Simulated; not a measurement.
**Run report: EuGe₃Pd, single-point calculation**

System: EuGe₃Pd (I4mm, 5 atoms in the cell).
Method: DFT PBEsol, scalar-relativistic, plane waves, PAW, spin-polarised.

The structure derives from a Materials Project entry. Figures and captions count atoms from 1; the log counts them from 0 in places.

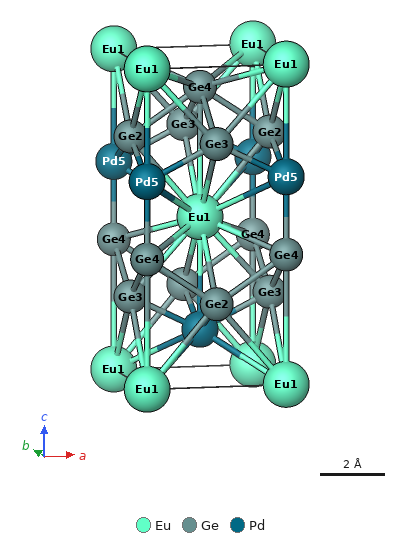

**Figure 1.** The input geometry (ball-and-stick view of the cell 2 times as large as that of the calculation, set on its symmetry axes, seen slightly off an axis; atoms are numbered from 1 in the order of the input). An atom can appear more than once, as a periodic image.

Input
```yaml
crystal:
  lattice:
    - [-2.23971507, 2.23971507, 5.07045784]
    - [2.23971507, -2.23971507, 5.07045784]
    - [2.23971507, 2.23971507, -5.07045784]
  atoms:
    - { symbol: Eu, position: [0.00079378, 0.00079378, 0.0], spin: 7.0 }
    - { symbol: Ge, position: [0.25858672, 0.75858672, 0.5] }
    - { symbol: Ge, position: [0.75858672, 0.25858672, 0.5] }
    - { symbol: Ge, position: [0.40591252, 0.40591252, 0.0] }
    - { symbol: Pd, position: [0.64912127, 0.64912127, 0.0] }
basis:
  ecutwfc: 420
kpoints:
  mp_grid: { grid: [6, 6, 6] }
hamiltonian:
  xc: pbesol
scf:
  occupations: { method: gaussian, width: 0.1 }
  lower_state_search: "off"
output:
  forces: true
  stress: true
  eigenvalues: true
  populations: true
  hubbard: { sites: [{ species: Eu, l: f }] }
magnetization:
  spin_polarized: true
```

Launched with:
```bash
dft run input.yaml --threads 8 --pin off --max-ram 14336MiB --backend cpu --events-out ev --progress --plain --runs-dir out
```

Output
```
Eu: projections on atomic orbitals take those of the free atom [Kr 4d10] 4f7 5s2 5p6 5d0 6s2, of charge +0.00 (hamiltonian.pseudopotentials.projection_atoms); the dataset's partial waves leave at most 1.0e-3 of an orbital's norm unspanned inside its sphere
Engine: dft, aarch64-unknown-linux-gnu
Pseudopotentials: kind: paw
Pseudopotential: Eu, paw, valence charge 17, recommended cutoff 420 eV (normal), Eu.paw
Pseudopotential: Ge, paw, valence charge 14, recommended cutoff 420 eV (normal), Ge.paw
Pseudopotential: Pd, paw, valence charge 18, recommended cutoff 420 eV (normal), Pd.paw
Functional definition: PBEsol
  exchange = pbesol_x
  correlation = pbesol_c
Crystal: 5 atoms, lattice volume = 101.740 Å³
Basis set: ecut = 420 eV, 1985 PW (Γ), exchange–correlation on 80×80×80 points (8 copies of the dense FFT grid, shifted against one another)
Bands: 51, of which v1, the nominal top of the filled ones, is band 39 counted from 1 (38 counted from 0)
Symmetry: 8 space group operations
Space group: I4mm (ITA 107), of the structure as read, at distance tolerance 4.7e-5 Å
Magnetic group: BNS 107.227 (UNI 887), of the structure as read, at distance tolerance 4.7e-5 Å
k-points: 30 of 216 (time reversal used)
Non-local potential: Eu, projectors of the file, l = 0: 3, l = 1: 2, l = 2: 2, l = 3: 3
Non-local potential: Ge, projectors of the file, l = 0: 2, l = 1: 2, l = 2: 3, l = 3: 1
Non-local potential: Pd, projectors of the file, l = 0: 2, l = 1: 2, l = 2: 2, l = 3: 1
PAW form: soft (Blöchl's): semilocal exchange-correlation on the pseudo side does not see the compensation charge
PAW frozen core: Eu, regenerated for the run's functional, and the local potential with it (the file was generated under x = pbe(κ = 0.804, μ = 0.2195149727645171), c = pbe(β = 0.06672455060314922))
PAW frozen core: Ge, regenerated for the run's functional, and the local potential with it (the file was generated under x = pbe(κ = 0.804, μ = 0.2195149727645171), c = pbe(β = 0.06672455060314922))
PAW frozen core: Pd, regenerated for the run's functional, and the local potential with it (the file was generated under x = pbe(κ = 0.804, μ = 0.2195149727645171), c = pbe(β = 0.06672455060314922))
PAW one-centre angular grid: Eu, 590 points (default); XC on 64 Gauss nodes
PAW one-centre angular grid: Ge, 590 points (default); XC on 64 Gauss nodes
PAW one-centre angular grid: Pd, 590 points (default); XC on 64 Gauss nodes
Initial density: superposition of atomic densities (chi_scale 0.1, normalization cell)
Starting moments: Σ|m| = 7 μB on 1 of 5 sites
Initial wavefunctions: pseudopotential atomic-orbital guess
Functional: x = pbesol(κ = 0.804, μ = 0.12345679012345678), c = pbesol(β = 0.046)
SCF iter   1: F=—  HF=-28338.424551 eV  |F-HF|=—  |Δ(HF+E_count)|=         —  Δρ=2.23e-1 (↑2.23e-1 ↓1.55e-1)  dr2=6.65e1  dr2_m=2.55e1  M=6.966 μB ∫|m|=7.348 μB  β_m=1.00  ethr=3.10e-3  ⟨swp⟩=6.5  Hψ=10288  notcnv=0
preconditioner: auto → Kerker (q_TF=auto, 2.604 Å⁻¹)  [metal: Δε(μ)=0.033 eV  Ē_g=16.922 eV  σ=0.100 eV  W_gap=0.18  n_scr=32 (ndim 8)  ℏωp=30.1 eV  f_vac=0.000  D(μ)=3.66/eV (n_scr^D=32)]
spin=Collinear: Kerker preconditioning applied to the charge; magnetization (m = ρ↑ − ρ↓) channel mixes plain (no charge-response kernel on spin).
SCF iter   2: F=—  HF=-28328.409056 eV  |F-HF|=—  |Δ(HF+E_count)|=    1.00e1  Δρ=3.75e-2 (↑3.61e-2 ↓3.75e-2)  dr2=5.06e0  dr2_m=3.34e-2  M=6.123 μB ∫|m|=6.488 μB  β_m=0.30  ethr=3.10e-3  ⟨swp⟩=3.8  Hψ=8301  notcnv=0  defer=129
SCF iter   3: F=—  HF=-28332.244156 eV  |F-HF|=—  |Δ(HF+E_count)|=    3.84e0  Δρ=6.91e-2 (↑6.91e-2 ↓2.40e-2)  dr2=2.54e0  dr2_m=1.87e0  M=7.010 μB ∫|m|=7.231 μB  β_m=1.00  ethr=3.10e-3  ⟨swp⟩=3.2  Hψ=5772  notcnv=0  defer=218
SCF iter   4: F=—  HF=-28332.423137 eV  |F-HF|=—  |Δ(HF+E_count)|=   1.79e-1  Δρ=3.17e-2 (↑3.17e-2 ↓9.02e-3)  dr2=1.20e0  dr2_m=2.11e-1  M=6.966 μB ∫|m|=7.156 μB  β_m=1.00  ethr=3.10e-3  ⟨swp⟩=2.6  Hψ=4699  notcnv=0  defer=208
SCF iter   5: F=—  HF=-28334.489230 eV  |F-HF|=—  |Δ(HF+E_count)|=    2.07e0  Δρ=1.40e-1 (↑1.40e-1 ↓8.45e-3)  dr2=2.17e1  dr2_m=4.58e0  M=5.585 μB ∫|m|=5.723 μB  β_m=0.30  ethr=1.56e-3  ⟨swp⟩=3.7  Hψ=7679  notcnv=0  defer=309
SCF iter   6: F=—  HF=-28334.134400 eV  |F-HF|=—  |Δ(HF+E_count)|=   3.55e-1  Δρ=3.30e-2 (↑3.30e-2 ↓1.22e-2)  dr2=4.79e-1  dr2_m=4.72e-1  M=6.918 μB ∫|m|=7.096 μB  β_m=1.00  ethr=1.56e-3  ⟨swp⟩=4.0  Hψ=7603  notcnv=0  defer=221
SCF iter   7: F=—  HF=-28334.297582 eV  |F-HF|=—  |Δ(HF+E_count)|=   1.63e-1  Δρ=1.46e-2 (↑1.46e-2 ↓2.16e-3)  dr2=2.75e-1  dr2_m=4.33e-2  M=6.891 μB ∫|m|=7.082 μB  β_m=1.00  ethr=6.22e-4  ⟨swp⟩=2.6  Hψ=3813  notcnv=0  defer=220
SCF iter   8: F=—  HF=-28334.580004 eV  |F-HF|=—  |Δ(HF+E_count)|=   2.82e-1  Δρ=3.16e-3 (↑3.16e-3 ↓1.67e-3)  dr2=2.28e-2  dr2_m=1.84e-3  M=6.806 μB ∫|m|=7.009 μB  β_m=0.30  ethr=3.57e-4  ⟨swp⟩=2.9  Hψ=4734  notcnv=0  defer=224
Mixer restart at iter 8: flushing history
spin-set hold released at iteration 8 (site moments contracting): the magnetisation degrees of freedom join the quasi-Newton model from the next iteration; the mixer history was flushed
SCF iter   9: F=—  HF=-28334.697755 eV  |F-HF|=—  |Δ(HF+E_count)|=   1.18e-1  Δρ=3.72e-3 (↑3.72e-3 ↓1.56e-3)  dr2=4.79e-3  dr2_m=6.23e-3  M=6.748 μB ∫|m|=6.961 μB  β_m=0.46  ethr=2.95e-5  ⟨swp⟩=2.4  Hψ=5773  notcnv=0  defer=246
SCF iter  10: F=—  HF=-28334.821944 eV  |F-HF|=—  |Δ(HF+E_count)|=   1.24e-1  Δρ=1.29e-2 (↑1.29e-2 ↓1.47e-3)  dr2=2.04e-1  dr2_m=3.38e-2  M=6.881 μB ∫|m|=7.075 μB  β_m=0.25  ethr=6.22e-6  ⟨swp⟩=2.9  Hψ=6058  notcnv=0  defer=246  recentre
SCF iter  11: F=—  HF=-28334.801787 eV  |F-HF|=—  |Δ(HF+E_count)|=   2.02e-2  Δρ=1.09e-3 (↑1.09e-3 ↓9.52e-4)  dr2=2.14e-4  dr2_m=9.43e-4  M=6.770 μB ∫|m|=6.979 μB  β_m=0.45  ethr=6.22e-6  ⟨swp⟩=2.6  Hψ=5908  notcnv=0  defer=250
SCF iter  12: F=—  HF=-28334.814113 eV  |F-HF|=—  |Δ(HF+E_count)|=   1.23e-2  Δρ=2.09e-3 (↑2.09e-3 ↓3.60e-4)  dr2=3.12e-3  dr2_m=1.34e-3  M=6.754 μB ∫|m|=6.967 μB  β_m=0.72  ethr=2.78e-7  ⟨swp⟩=3.0  Hψ=6117  notcnv=0  defer=250
SCF iter  13: F=—  HF=-28334.814009 eV  |F-HF|=—  |Δ(HF+E_count)|=   1.04e-4  Δρ=3.86e-4 (↑3.86e-4 ↓5.32e-5)  dr2=1.60e-4  dr2_m=3.61e-5  M=6.766 μB ∫|m|=6.977 μB  β_m=0.68  ethr=2.78e-7  ⟨swp⟩=2.0  Hψ=5137  notcnv=0  defer=251
SCF iter  14: F=—  HF=-28334.813994 eV  |F-HF|=—  |Δ(HF+E_count)|=   1.46e-5  Δρ=1.62e-4 (↑1.62e-4 ↓2.40e-5)  dr2=2.96e-5  dr2_m=6.75e-6  M=6.770 μB ∫|m|=6.981 μB  β_m=0.69  ethr=2.08e-7  ⟨swp⟩=2.0  Hψ=3825  notcnv=0  defer=251
SCF iter  15: F=—  HF=-28334.813996 eV  |F-HF|=—  |Δ(HF+E_count)|=   2.12e-6  Δρ=1.29e-4 (↑1.29e-4 ↓1.55e-5)  dr2=2.01e-5  dr2_m=3.90e-6  M=6.770 μB ∫|m|=6.981 μB  β_m=0.85  ethr=3.84e-8  ⟨swp⟩=1.1  Hψ=2914  notcnv=0  defer=251
SCF iter  16: F=—  HF=-28334.813995 eV  |F-HF|=—  |Δ(HF+E_count)|=   1.33e-6  Δρ=1.56e-5 (↑1.56e-5 ↓5.56e-6)  dr2=3.80e-7  dr2_m=5.55e-8  M=6.769 μB ∫|m|=6.980 μB  β_m=0.92  ethr=2.61e-8  ⟨swp⟩=1.3  Hψ=2843  notcnv=0  defer=251
SCF iter  17: F=—  HF=-28334.813995 eV  |F-HF|=—  |Δ(HF+E_count)|=   5.58e-8  Δρ=3.35e-5 (↑3.35e-5 ↓3.96e-6)  dr2=1.27e-6  dr2_m=2.54e-7  M=6.769 μB ∫|m|=6.980 μB  β_m=0.92  ethr=4.94e-10  ⟨swp⟩=2.0  Hψ=4523  notcnv=0  defer=251
SCF iter  18: F=—  HF=-28334.813995 eV  |F-HF|=—  |Δ(HF+E_count)|=   7.12e-8  Δρ=1.34e-5 (↑1.34e-5 ↓3.23e-6)  dr2=2.72e-7  dr2_m=3.65e-8  M=6.769 μB ∫|m|=6.980 μB  β_m=0.69  ethr=4.94e-10  ⟨swp⟩=2.0  Hψ=3308  notcnv=0  defer=251
SCF iter  19: F=-28334.813995 eV  HF=-28334.813995 eV  |F-HF|=4.88e-9  |Δ(HF+E_count)|=   2.31e-8  Δρ=1.73e-6 (↑1.73e-6 ↓4.43e-7)  dr2=5.53e-9  dr2_m=6.76e-10  M=6.769 μB ∫|m|=6.981 μB  ethr=1.30e-10  ⟨swp⟩=11.5  Hψ=12775  notcnv=0
SCF 1 converged in 19 iterations: F = -28334.813995 eV  dr2 = 5.53e-9
  greatest PAW one-centre occupation: 1.000 electrons in one spin orbital (limit 2), on the Eu atom at site 0 (counted from 0), in its partial waves of l = 0
```

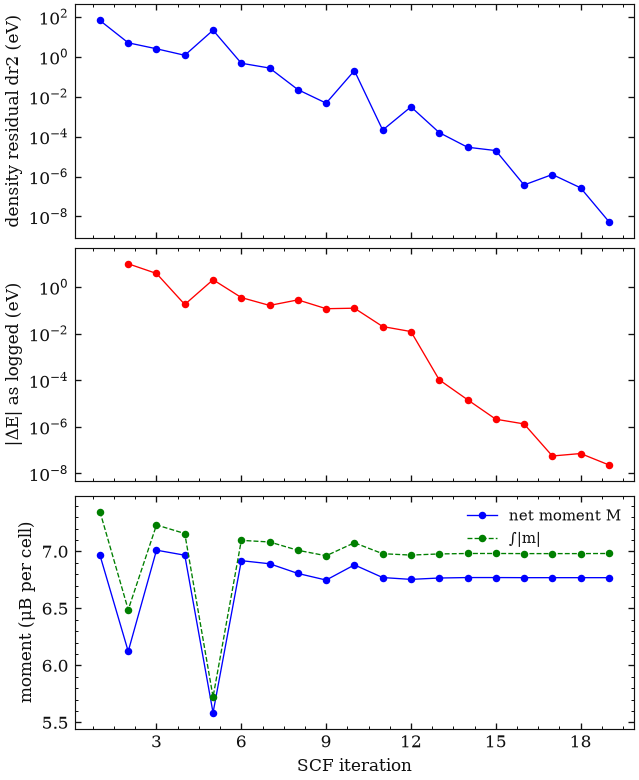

**Figure 2.** Convergence of the self-consistent field: density residual dr2, size of the energy change and magnetic moment against the SCF iteration. The residual falls unevenly and jumps up by a factor of two or more 4 times on the way down. The net moment goes from 7.0 to 6.8 μB per cell, with excursions between 5.6 and 7.0 on the way.

```
SCF converged after 19 iterations
Magnetization: 6.7693 μB (41.8847 up, 35.1153 down)
Absolute magnetization: 6.9804 μB (∫|ρ↑−ρ↓|, with the PAW one-centre terms)
Spin contamination: 0.1415 ħ² per cell (⟨S²⟩ above its minimum at these occupations)
Per-site moments (μB) at R_I (Å): [(6.737284255961568, 1.3655209898030964), (-0.017000735882110915, 1.0311345740146214), (-0.017000735882111147, 1.0311345740146214), (-0.012277590843179125, 1.0173732633851327), (-0.017948533239883838, 1.0173732633851327)]
Free energy (F): -28334.813995 eV
Harris-Foulkes:  -28334.813995 eV  (|F-HF|=4.88e-9)
Internal energy: -28334.799782 eV  (E = F + TS)
E sigma→0 (E₀):  -28334.806889 eV
Entropy (-TS):   -0.014213 eV (-2.843 meV/atom)
Fermi energy:    12.926681 eV
--- Per-component energies (eV) ---
  E_band       = -524.747172
  E_kinetic    = 1201.919591
  E_local      = -10777.105841  (includes V_loc(G=0)·N_el)
  E_nonlocal   = 1945.981703
  E_hartree    = 4599.609166
  E_xc         = -571.675949
  E_vxc        = -611.769162  (∫ρ·V_xc dr)
  E_paw        = -15903.304284  (= ΣΔE_a)
  E_vpaw       = -1482.993949  (= ΣTr[D̂ρ^β])
  E_aug_tail   = 0.001281  (compensation charges beyond the density's cutoff)
  E_ewald      = -8833.868613
  E_core_change = 3.643164  (= ΣΔE_core)
  E_smearing   = -0.014213  (= −TS)
  E_closure    = -0.000000  (closes the sum)
  Σ components = -28334.813995   (vs F -28334.813995, Δ=0.00e0)
--- Forces (eV/Å), atoms counted from 1 ---
  atom   1  Eu    -0.00000000     0.00000000    -0.01959758
  atom   2  Ge    -0.00000000     0.00000000    -0.10015379
  atom   3  Ge     0.00000000     0.00000000    -0.10015379
  atom   4  Ge     0.00000000    -0.00000000     0.17502950
  atom   5  Pd    -0.00000000     0.00000000     0.04486293
  max |Σ_I F_I| component: 1.27e-5 eV/Å
--- Stress (GPa, compression-positive) ---
       -3.318278       0.000000      -0.000000
        0.000000      -3.318278      -0.000000
       -0.000000      -0.000000      -3.467883
  P = ⅓ Tr σ = -3.3681 GPa (-33.681 kbar)
--- Band table (eV; the first three rows and the last of 60) ---
  k-point 0 ↑: bands = ["-72.2193", "-37.9816", "-37.9733", "-37.9733", "-28.4067", "-11.7477", "-11.7458", "-11.7195", "-11.7195", "-11.7162", "-11.6539", "-11.6480", "-11.6357", "-11.6350", "-11.6350", "-11.5988", "-11.5715", "-11.5704", "-11.5548", "-11.5548", "-7.1956", "-7.1219", "-7.1219", "0.9616", "5.7714", "5.8229", "7.9759", "7.9759", "9.3159", "9.3918", "9.6567", "9.7199", "10.7815", "10.7815", "12.3494", "12.3494", "12.5610", "12.5610", "12.5629", "12.6072", "12.6145", "13.2919", "13.5364", "13.5760", "13.5760", "15.9189", "16.8389", "16.8639", "16.8639", "17.2209", "17.8579"]
  k-point 1 ↑: bands = ["-72.2193", "-37.9815", "-37.9734", "-37.9734", "-28.4058", "-11.7496", "-11.7349", "-11.7238", "-11.7219", "-11.7100", "-11.6603", "-11.6481", "-11.6447", "-11.6359", "-11.6282", "-11.5960", "-11.5774", "-11.5721", "-11.5535", "-11.5513", "-7.1913", "-7.1424", "-7.1383", "1.3624", "5.1252", "5.7366", "7.7592", "8.1764", "9.1393", "9.4696", "9.6561", "9.8999", "10.9668", "11.5250", "11.5719", "11.9527", "12.5473", "12.5539", "12.5722", "12.5747", "12.6139", "12.6622", "12.7066", "14.3013", "14.9248", "15.2914", "16.4199", "16.7187", "17.2004", "17.8231", "17.9957"]
  k-point 2 ↑: bands = ["-72.2193", "-37.9814", "-37.9737", "-37.9737", "-28.4041", "-11.7491", "-11.7383", "-11.7272", "-11.7103", "-11.7022", "-11.6856", "-11.6612", "-11.6329", "-11.6320", "-11.6214", "-11.5938", "-11.5817", "-11.5674", "-11.5573", "-11.5488", "-7.1851", "-7.1754", "-7.1713", "2.4420", "4.3026", "5.1560", "7.7085", "8.5485", "8.5932", "9.2596", "9.3886", "9.8937", "10.6000", "10.6641", "10.9909", "12.5271", "12.5316", "12.5413", "12.5570", "12.5666", "12.5870", "12.6013", "14.1576", "14.7420", "15.3126", "16.5733", "16.8290", "16.9933", "17.0825", "17.9534", "18.0549"]
  k-point 29 ↓: bands = ["-72.2307", "-37.9961", "-37.9838", "-37.9838", "-25.3883", "-11.7522", "-11.7505", "-11.7242", "-11.7242", "-11.7200", "-11.6558", "-11.6526", "-11.6414", "-11.6394", "-11.6394", "-11.6018", "-11.5762", "-11.5738", "-11.5580", "-11.5580", "-5.0285", "-4.8842", "-4.8842", "1.5286", "4.7356", "5.5917", "8.3299", "8.3299", "8.3480", "9.4050", "10.0720", "10.0720", "10.1997", "12.2506", "14.4671", "14.6219", "14.6219", "14.7457", "15.5022", "15.7102", "15.7917", "15.7917", "16.5308", "16.8412", "16.8412", "16.8940", "17.2207", "17.3139", "17.3139", "17.6240", "18.5705"]
--- Löwdin populations: 5 sites ---
  site symbol       q [e]    m [muB]
     0     Eu     17.0514     6.8937
     1     Ge     14.1886    -0.0408
     2     Ge     14.1886    -0.0408
     3     Ge     14.1548    -0.0291
     4     Pd     17.2027    -0.0126
  spilling = 0.002776 (of n_electrons = 77.000000)
--- Occupation matrices: 1 shell (Löwdin-built; ε = 2.00e-2, provisional) ---
  Eu0 f_4F: site group C4v (4mm)
  Eu0 f_4F up     Tr n = 6.7908  λ = 0.956 0.959 0.959 0.968 0.979 0.985 0.985  [7× z3 0.14 E(0.57)]
  Eu0 f_4F dn     Tr n = 0.0358  λ = 0.003 0.003 0.005 0.005 0.006 0.006 0.007  [7× z3 0.14 E(0.57)]
  Tr n, λ and their labels are of the run-group-symmetrised matrices; stabiliser: 8 of 16 elements of G0×{1,Θ} (closed), max defect 4.0e-15 at τ = 4.2e-3
```

File populations.tsv
```
# site	symbol	l	j	q_up	q_dn
# orbitals = lowdin
# n_electrons = 77.000000
# spilling = 0.002776
# projection_atom_Eu: [Kr 4d10] 4f7 5s2 5p6 5d0 6s2
0	Eu	0_5S	-	0.978306	0.982080
0	Eu	0_6S	-	0.214715	0.196963
0	Eu	1_5P	-	2.990480	2.985616
0	Eu	2_5D	-	0.998221	0.878441
0	Eu	3_4F	-	6.790847	0.035764
1	Ge	0_4S	-	0.750875	0.758069
1	Ge	1_4P	-	1.324048	1.357660
1	Ge	2_3D	-	4.999022	4.998976
2	Ge	0_4S	-	0.750875	0.758069
2	Ge	1_4P	-	1.324048	1.357660
2	Ge	2_3D	-	4.999022	4.998976
3	Ge	0_4S	-	0.707475	0.714521
3	Ge	1_4P	-	1.356647	1.378751
3	Ge	2_3D	-	4.998726	4.998674
4	Pd	0_4S	-	0.995106	0.995146
4	Pd	1_4P	-	2.993872	2.993961
4	Pd	2_4D	-	4.606070	4.618531
```

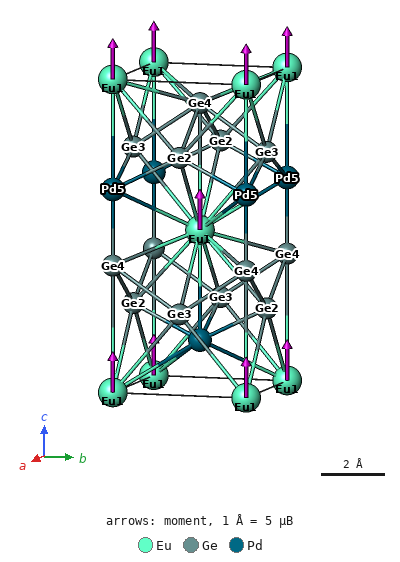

**Figure 3.** Magnetic moments of the sites as pink arrows (ball-and-stick view of the cell 2 times as large as that of the calculation, set on its symmetry axes, seen slightly off an axis; atoms are numbered from 1 in the order of the input); small moments hardly show. The run is collinear, so the axis drawn is arbitrary. Site moments: Eu1 (6.74 μB). They are counted near the atoms and needn't add up to the moment of the cell.

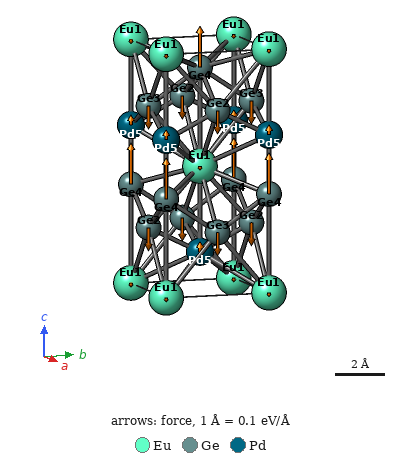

**Figure 4.** Forces on the atoms as orange arrows (ball-and-stick view of the cell 2 times as large as that of the calculation, set on its symmetry axes, seen slightly off an axis; atoms are numbered from 1 in the order of the input). The largest act on Ge4 (0.18 eV/Å); Ge2, Ge3 (0.10 eV/Å). The geometry is not a stationary point of this energy.

Key numbers

```json
{"quantity": "outcome", "value": "converged"}
{"quantity": "space group (tolerance 0.01 Å)", "value": "I4mm (107)"}
{"quantity": "electrons treated", "value": "77"}
{"quantity": "free energy", "value": "−28334.8140 eV"}
{"quantity": "Fermi energy", "value": "12.927 eV"}
{"quantity": "gap on the k-point mesh", "value": "none (metallic)"}
{"quantity": "net moment of the cell", "value": "6.77 μB"}
{"quantity": "integrated absolute moment", "value": "6.98 μB"}
{"quantity": "pressure", "value": "−3.37 GPa"}
{"quantity": "largest force (length of the vector)", "value": "0.175 eV/Å"}
{"quantity": "hardware", "value": "8 threads of Arm Neoverse V1, 24 GiB of memory available, shared host"}
{"quantity": "wall time", "value": "10 s (CPU time 77 s)"}
{"quantity": "peak memory", "value": "0.71 GiB"}
```

The electronic state found may not be the lowest one.
